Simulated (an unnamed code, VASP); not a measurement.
# Cross-check of InAs between VASP and the unnamed code, part 2 of 2

Aim: how closely do two programs agree when they are given the same cell, functional and k mesh?

VASP 6.6.1 and the unnamed code.

So far: Set-up; VASP: single point, r2SCAN with rVV10.

The database entry behind the starting cell differs from later determinations by our own check (0.1 to 0.3 % short, probably kX units), so it need not match the best structure at ambient conditions.

## (3) the unnamed code: single point, r2SCAN with rVV10

Level of this step: the unnamed code beside VASP: Kohn-Sham DFT, plane waves, r2SCAN with rVV10 (unnamed code).

The unnamed code runs on its default PAW (the set named soft_2) files.

The same cell, functional, mesh and smearing now go to the unnamed code, which takes its cutoff from its data sets.

Contents of input.yaml:

```yaml
crystal:
  lattice:
    - [8.5531636252, 0.0, 0.0]
    - [-4.2765818126, 7.4072569822, 0.0]
    - [0.0, 0.0, 25.3550680351]
  atoms:
    - { symbol: As, position: [0.5, 0.0, 0.33681629] }
    - { symbol: As, position: [0.5, 0.5, 0.33681629] }
    - { symbol: As, position: [0.0, 0.0, 0.33681629] }
    - { symbol: As, position: [0.0, 0.5, 0.33681629] }
    - { symbol: As, position: [0.66666667, 0.83333333, 0.4857388599] }
    - { symbol: As, position: [0.66666667, 0.33333333, 0.4857388599] }
    - { symbol: As, position: [0.16666667, 0.83333333, 0.4857388599] }
    - { symbol: As, position: [0.16666667, 0.33333333, 0.4857388599] }
    - { symbol: In, position: [0.16666667, 0.83333333, 0.37124545] }
    - { symbol: In, position: [0.16666667, 0.33333333, 0.37124545] }
    - { symbol: In, position: [0.66666667, 0.83333333, 0.37124545] }
    - { symbol: In, position: [0.66666667, 0.33333333, 0.37124545] }
    - { symbol: In, position: [0.33333333, 0.66666667, 0.5122020773] }
    - { symbol: In, position: [0.33333333, 0.16666667, 0.5122020773] }
    - { symbol: In, position: [0.83333333, 0.66666667, 0.5122020773] }
    - { symbol: In, position: [0.83333333, 0.16666667, 0.5122020773] }
hamiltonian:
  xc: r2scan
  pseudopotentials: { kind: paw }
  dispersion: rvv10
kpoints:
  mp_grid: { grid: [2, 2, 1] }
scf:
  occupations: { method: gaussian, width: 0.05 }
  n_extra_bands: 8
efield:
  axis: 3
  dipole_correction: true
  ramp_width: 0.04
output:
  forces: true
  eigenvalues: true
```

The run is started by

```
> dft run input.yaml --threads 4 --pin off --max-ram 9216MiB --backend cpu --events-out ev --progress --plain --runs-dir out
```

Numbers of over 12 decimals in the logs are rounded to 6 here.

The program printed:

```text
scf.n_extra_bands = 8 over 112 filled bands (N_el = 224.0): the run solves 120 bands
Engine: dft, x86_64-unknown-linux-gnu
Pseudopotentials: kind: paw
Pseudopotential: As, paw, valence charge 15, recommended cutoff 500 eV (meta_gga), As.paw
Pseudopotential: In, paw, valence charge 13, recommended cutoff 500 eV (meta_gga), In.paw
Functional definition: r2SCAN+rVV10
  parameter k0 = 0.174
  parameter k1 = 0.065
  parameter a1 = 4.9479
  exchange = r2scan_x(k0 = k0, k1 = k1, a1 = a1)
  correlation = r2scan_c + rvv10(11.95, 0.0093)
Crystal: 16 atoms, lattice volume = 1606.383 Å³
Basis set: ecut = 500 eV, 40869 PW (Γ), exchange–correlation on 288×288×864 points (64 copies of the dense FFT grid, shifted against one another)
Bands: 120, of which v1, the nominal top of the filled ones, is band 112 counted from 1 (111 counted from 0)
Symmetry: 24 space group operations
Space group: P3m1 (ITA 156), of the structure as read, at distance tolerance 1.2e-4 Å
k-points: 2 of 4
Non-local potential: As, projectors of the file, l = 0: 2, l = 1: 2, l = 2: 3, l = 3: 1
Non-local potential: In, projectors of the file, l = 0: 2, l = 1: 2, l = 2: 2, l = 3: 2
PAW form: soft (Blöchl's): semilocal exchange-correlation on the pseudo side does not see the compensation charge
rVV10 density: all electrons in the spheres
PAW frozen core: As, regenerated for the run's functional (the file was generated under x = pbe(κ = 0.804, μ = 0.219515), c = pbe(β = 0.066725))
PAW frozen core: In, regenerated for the run's functional (the file was generated under x = pbe(κ = 0.804, μ = 0.219515), c = pbe(β = 0.066725))
PAW one-centre angular grid: As, 590 points (default); XC on 160 Gauss nodes
PAW one-centre angular grid: In, 590 points (default); XC on 289 of its mesh's 2783 points in the sphere
Initial density: superposition of atomic densities (neutral atoms: chi_scale 0, normalization atom), corrected by the library's trained network
Initial wavefunctions: pseudopotential atomic-orbital guess
Functional: x = r2scan, c = r2scan + rvv10(b = 11.95, C = 0.0093); τ floored in thin density (d = 2e-4 eV/Å³)
SCF iter   1: F=—  HF=-83784.171415 eV  |F-HF|=—  |Δ(HF+E_count)|=         —  Δρ=4.21e-3  dr2=2.12e0  dr2_τ=5.70e-2  ethr=1.77e-3  p=0.661 e·Å  D=7.44e-2 V/Å  ΔV_dip=-1.89 eV  dr2_dipole=6.04e-1  V_vac-E_F(+/−)=3.49/5.38 eV  ⟨swp⟩=6.0  Hψ=1006  notcnv=0
efield: sawtooth ramp at fractional position 0.9045 (placed from the atoms, in the widest stretch of the axis that holds none; the zero of the levels goes with the place), width 0.0400; the density the first Hamiltonian is built on has a dipole p = 0.661 e·Å; the dipole correction subtracts the counter field D = 7.44e-2 V/Å, which shifts the + side's vacuum level by -1.89 eV against the − side's; the planar-averaged density in the ramp window peaks in size at 4.5e-7 e/Å³
preconditioner: auto → Resta (q_TF=auto, 1.965 Å⁻¹)  ε∞=1.8  [insulator: Δε(μ)=0.416 eV  Ē_g=12.220 eV  σ=0.050 eV  W_gap=1.00  n_scr=212 (ndim 8)  ℏωp=11.1 eV  f_vac=0.679  D(μ)=0.00/eV (n_scr^D=0)  ε∞_Penn≈1.8  vacuum switching on, ρ_ref=1.1e-2 e/Å³]
SCF iter   2: F=—  HF=-83787.161884 eV  |F-HF|=—  |Δ(HF+E_count)|=    2.99e0  Δρ=1.65e-2  dr2=8.90e1  dr2_τ=8.55e-2  ethr=9.48e-4  p=1.606 e·Å  D=1.81e-1 V/Å  ΔV_dip=-4.59 eV  dr2_dipole=2.97e1  V_vac-E_F(+/−)=1.96/6.55 eV  ⟨swp⟩=4.5  Hψ=520  notcnv=0  defer=3  recentre
preconditioner: auto → LDOS  [insulator: Δε(μ)=0.062 eV  Ē_g=11.840 eV  σ=0.050 eV  W_gap=0.59  n_scr=212 (ndim 8)  ℏωp=11.1 eV  f_vac=0.680  D(μ)=45.81/eV (n_scr^D=312)  ε∞_Penn≈1.9  β→1.0]
SCF iter   3: F=—  HF=-83784.152294 eV  |F-HF|=—  |Δ(HF+E_count)|=    3.01e0  Δρ=3.42e-3  dr2=1.60e0  dr2_τ=1.12e-3  ethr=9.48e-4  p=0.696 e·Å  D=7.84e-2 V/Å  ΔV_dip=-1.99 eV  dr2_dipole=4.57e-1  V_vac-E_F(+/−)=3.43/5.42 eV  ⟨swp⟩=4.5  Hψ=496  notcnv=0  defer=7
SCF iter   4: F=—  HF=-83784.005247 eV  |F-HF|=—  |Δ(HF+E_count)|=   1.47e-1  Δρ=1.81e-3  dr2=4.23e-1  dr2_τ=5.03e-4  ethr=7.14e-4  p=0.804 e·Å  D=9.05e-2 V/Å  ΔV_dip=-2.30 eV  dr2_dipole=1.22e-1  V_vac-E_F(+/−)=3.24/5.53 eV  ⟨swp⟩=2.0  Hψ=306  notcnv=0  defer=5
SCF iter   5: F=—  HF=-83784.010523 eV  |F-HF|=—  |Δ(HF+E_count)|=   5.28e-3  Δρ=1.64e-3  dr2=3.91e-1  dr2_τ=5.86e-4  ethr=1.89e-4  p=0.903 e·Å  D=1.02e-1 V/Å  ΔV_dip=-2.58 eV  dr2_dipole=7.80e-2  V_vac-E_F(+/−)=2.98/5.56 eV  ⟨swp⟩=2.5  Hψ=274  notcnv=0  defer=7
SCF iter   6: F=—  HF=-83783.986662 eV  |F-HF|=—  |Δ(HF+E_count)|=   2.39e-2  Δρ=7.82e-4  dr2=6.61e-2  dr2_τ=4.70e-4  ethr=1.74e-4  p=0.889 e·Å  D=1.00e-1 V/Å  ΔV_dip=-2.54 eV  dr2_dipole=1.23e-2  V_vac-E_F(+/−)=3.03/5.57 eV  ⟨swp⟩=2.5  Hψ=312  notcnv=0  defer=5
SCF iter   7: F=—  HF=-83783.991591 eV  |F-HF|=—  |Δ(HF+E_count)|=   4.93e-3  Δρ=9.30e-4  dr2=1.62e-1  dr2_τ=1.31e-4  ethr=2.95e-5  p=0.881 e·Å  D=9.93e-2 V/Å  ΔV_dip=-2.52 eV  dr2_dipole=3.73e-2  V_vac-E_F(+/−)=3.04/5.56 eV  ⟨swp⟩=1.5  Hψ=238  notcnv=0  defer=5  recentre
SCF iter   8: F=—  HF=-83783.988081 eV  |F-HF|=—  |Δ(HF+E_count)|=   3.51e-3  Δρ=7.31e-4  dr2=9.83e-2  dr2_τ=8.11e-5  ethr=2.95e-5  p=0.884 e·Å  D=9.96e-2 V/Å  ΔV_dip=-2.53 eV  dr2_dipole=2.24e-2  V_vac-E_F(+/−)=3.03/5.55 eV  ⟨swp⟩=1.0  Hψ=235  notcnv=0  defer=5
SCF iter   9: F=—  HF=-83783.983397 eV  |F-HF|=—  |Δ(HF+E_count)|=   4.68e-3  Δρ=1.45e-4  dr2=2.81e-3  dr2_τ=1.51e-5  ethr=2.95e-5  p=0.895 e·Å  D=1.01e-1 V/Å  ΔV_dip=-2.56 eV  dr2_dipole=4.77e-4  V_vac-E_F(+/−)=2.99/5.55 eV  ⟨swp⟩=2.0  Hψ=240  notcnv=0  defer=5
SCF iter  10: F=—  HF=-83783.983666 eV  |F-HF|=—  |Δ(HF+E_count)|=   2.70e-4  Δρ=2.19e-4  dr2=8.98e-3  dr2_τ=1.51e-5  ethr=1.25e-6  p=0.893 e·Å  D=1.01e-1 V/Å  ΔV_dip=-2.55 eV  dr2_dipole=2.04e-3  V_vac-E_F(+/−)=3.00/5.55 eV  ⟨swp⟩=2.0  Hψ=280  notcnv=0  defer=5
SCF iter  11: F=—  HF=-83783.983305 eV  |F-HF|=—  |Δ(HF+E_count)|=   3.62e-4  Δρ=1.99e-5  dr2=7.89e-5  dr2_τ=3.47e-7  ethr=1.25e-6  p=0.896 e·Å  D=1.01e-1 V/Å  ΔV_dip=-2.56 eV  dr2_dipole=2.14e-5  V_vac-E_F(+/−)=2.99/5.55 eV  ⟨swp⟩=2.0  Hψ=262  notcnv=0  defer=5
SCF iter  12: F=—  HF=-83783.983380 eV  |F-HF|=—  |Δ(HF+E_count)|=   7.57e-5  Δρ=5.92e-6  dr2=6.08e-6  dr2_τ=9.93e-9  ethr=3.52e-8  p=0.897 e·Å  D=1.01e-1 V/Å  ΔV_dip=-2.56 eV  dr2_dipole=1.70e-6  V_vac-E_F(+/−)=2.99/5.55 eV  ⟨swp⟩=2.0  Hψ=249  notcnv=0  defer=5
SCF iter  13: F=—  HF=-83783.983380 eV  |F-HF|=—  |Δ(HF+E_count)|=   8.67e-8  Δρ=1.94e-6  dr2=4.76e-7  dr2_τ=2.11e-9  ethr=2.71e-9  p=0.897 e·Å  D=1.01e-1 V/Å  ΔV_dip=-2.56 eV  dr2_dipole=1.18e-7  V_vac-E_F(+/−)=2.99/5.55 eV  ⟨swp⟩=2.0  Hψ=329  notcnv=0  defer=5
SCF iter  14: F=-83783.983380 eV  HF=-83783.983380 eV  |F-HF|=3.67e-9  |Δ(HF+E_count)|=   1.64e-8  Δρ=3.31e-7  dr2=3.97e-9  dr2_τ=1.64e-10  ethr=4.46e-11  p=0.897 e·Å  D=1.01e-1 V/Å  ΔV_dip=-2.56 eV  dr2_dipole=9.54e-10  V_vac-E_F(+/−)=2.99/5.55 eV  ⟨swp⟩=12.0  Hψ=1080  notcnv=0
SCF 1 converged in 14 iterations: F = -83783.983380 eV  dr2 = 3.97e-9
  greatest PAW one-centre occupation: 0.999 electrons in one spin orbital (limit 2), on the As atom at site 3 (counted from 0), in its partial waves of l = 2
SCF converged after 14 iterations
Free energy (F): -83783.983380 eV
Harris-Foulkes:  -83783.983380 eV  (|F-HF|=3.67e-9)
Internal energy: -83783.964982 eV  (E = F + TS)
E sigma→0 (E₀):  -83783.974181 eV
Entropy (-TS):   -0.018398 eV (-1.150 meV/atom)
Fermi energy:    -0.872878 eV
Dipole field:    D = 0.101045 V/Å  (p = 0.897023 e·Å, saw-weighted, corrected)
Work function:   Φ+ = 2.9895 eV   Φ− = 5.5515 eV
Levels:          The Fermi level and band energies are counted from a zero that moves with the ramp; work functions are not
--- Per-component energies (eV) ---
  E_band       = -4637.080873
  E_kinetic    = 2759.401315
  E_local      = -190886.742412  (includes V_loc(G=0)·N_el)
  E_nonlocal   = -2421.963476
  E_hartree    = 94032.948375
  E_xc         = -2168.584564
  E_vxc        = -1516.080784  (∫ρ·V_xc dr)
  E_paw        = -48251.801237  (= ΣΔE_a)
  E_vpaw       = -733.653662  (= ΣTr[D̂ρ^β])
  E_aug_tail   = 0.000028  (compensation charges beyond the density's cutoff)
  E_vtau       = 96.487643  (kinetic-family band-sum trace: ∫τ·v_τ [+ j·A + Jᵃ·Aᵃ] dr)
  E_efield     = 0.045320  (sawtooth field / dipole correction)
  E_vefield    = -0.428227  (∫n·V_field dr)
  E_ewald      = 63156.666562
  E_core_change = -3.934895  (= ΣΔE_core)
  E_smearing   = -0.018398  (= −TS)
  E_closure    = -0.000000  (closes the sum)
  Σ components = -83783.983380   (vs F -83783.983380, Δ=0.00e0)
--- Forces (eV/Å), atoms counted from 1 ---
  atom   1  As     0.00000000    -0.00000000     0.35071086
  atom   2  As     0.00000000    -0.00000000     0.35071086
  atom   3  As     0.00000000    -0.00000000     0.35071086
  atom   4  As     0.00000000    -0.00000000     0.35071086
  atom   5  As     0.00000000    -0.00000000     0.03718361
  atom   6  As     0.00000000    -0.00000000     0.03718361
  atom   7  As     0.00000000    -0.00000000     0.03718361
  atom   8  As     0.00000000    -0.00000000     0.03718361
  atom   9  In     0.00000000     0.00000000    -0.27143719
  atom  10  In     0.00000000     0.00000000    -0.27143719
  atom  11  In     0.00000000     0.00000000    -0.27143719
  atom  12  In     0.00000000     0.00000000    -0.27143719
  atom  13  In     0.00000000     0.00000000    -0.11645593
  atom  14  In     0.00000000     0.00000000    -0.11645593
  atom  15  In     0.00000000     0.00000000    -0.11645593
  atom  16  In     0.00000000     0.00000000    -0.11645593
  max |Σ_I F_I| component: 5.41e-6 eV/Å
--- Band table (eV) ---
  k-point 0: bands = [... 108 lower, -1.9721, -1.9721, -0.8962, -0.8962, -0.8737, -0.4969, -0.4969, -0.4969, ... 4 higher]
  k-point 1: bands = [... 108 lower, -1.6228, -1.6228, -1.4736, -1.4736, -0.5606, -0.5606, -0.2173, -0.2173, ... 4 higher]
```

Run time: 67 s. Hardware: 4 threads of Intel Xeon Platinum 8488C (Sapphire Rapids), shared host; peak memory 6.6 GiB.

In the SCF lines HF is the Harris–Foulkes energy and dr2 the Hartree energy of the density residual, in eV; the loop may stop once dr2 is under the threshold and the program's other checks hold. Hψ counts applications of the Hamiltonian.

## (4) Comparison

Known differences besides the PAW data sets themselves: VASP keeps PBE cores, the unnamed code makes them for the functional; the data sets hold 224 valence electrons in the unnamed code (default PAW (the set named soft_2) files) and 64 in VASP; the cutoff is 500 eV in the unnamed code and 400 eV in VASP (PREC = Normal, projectors in real space). Total energies have different zeros and are not compared.

The two programs side by side:

```csv
quantity,unnamed code,VASP,difference
"work function, lower of the two faces (eV)",2.99,2.97,+0.02
"work function, higher of the two faces (eV)",5.55,5.56,-0.01
```

Forces on 10 of the 16 atoms, picked by the larger force of the two programs (eV/Å; atoms numbered as in POSCAR):

```csv
atom,"unnamed code x, y, z","VASP x, y, z"
As1,"0.000, 0.000, 0.351","0.000, 0.000, 0.272"
As2,"0.000, 0.000, 0.351","0.000, 0.000, 0.272"
As3,"0.000, 0.000, 0.351","0.000, 0.000, 0.272"
As4,"0.000, 0.000, 0.351","0.000, 0.000, 0.272"
In9,"0.000, 0.000, -0.271","0.000, 0.000, -0.221"
In10,"0.000, 0.000, -0.271","0.000, 0.000, -0.221"
In11,"0.000, 0.000, -0.271","0.000, 0.000, -0.221"
In12,"0.000, 0.000, -0.271","0.000, 0.000, -0.221"
In13,"0.000, 0.000, -0.116","0.000, 0.000, -0.028"
In14,"0.000, 0.000, -0.116","0.000, 0.000, -0.028"
```

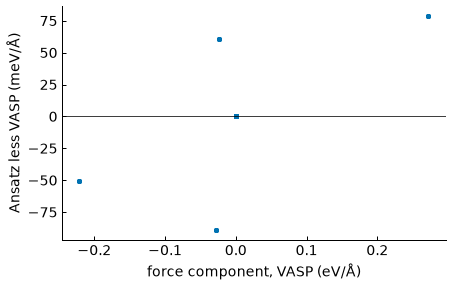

Difference of the force components against their size.

The forces differ by 41 meV/Å r.m.s., which is 40.4 % of the r.m.s. force of 0.10 eV/Å (both taken over all components).

## (5) Further runs

The difference is large enough to ask for its cause, so further runs change the set-up of one program at a time, as the table lists.

```csv
run,r.m.s. force difference (meV/Å)
as above,41
"cores kept as stored, as VASP does",41
The unnamed code's larger PAW set (cutoff 620 eV),40
```

## (6) Summary of results

* r.m.s. force difference (single point, r2SCAN with rVV10): 41 meV/Å

**Reading.** The r.m.s. force difference is 41 meV/Å (single point, r2SCAN with rVV10), beyond the 12 meV/Å picked in this series as the mark of a large difference. For single point, r2SCAN with rVV10: no further run halves the r.m.s. force difference; only the unnamed code's side was varied. 1 further run on this material is not shown. Differences of this kind measure data sets and numerical settings, not the functional's error against experiment.

[Lines on the potential files, build, host, timing and source positions are cut from VASP's logs without a mark.]

[Logs are printed without paths, hosts, clocks, repeated set-up lines and the standing remarks that a program may print on its own settings, such as how far it seeks lower states.]

[Hosts, paths, dates, database ids (printed as entryN), source tags and the programs' standing remarks are cut or masked in the printed files.]
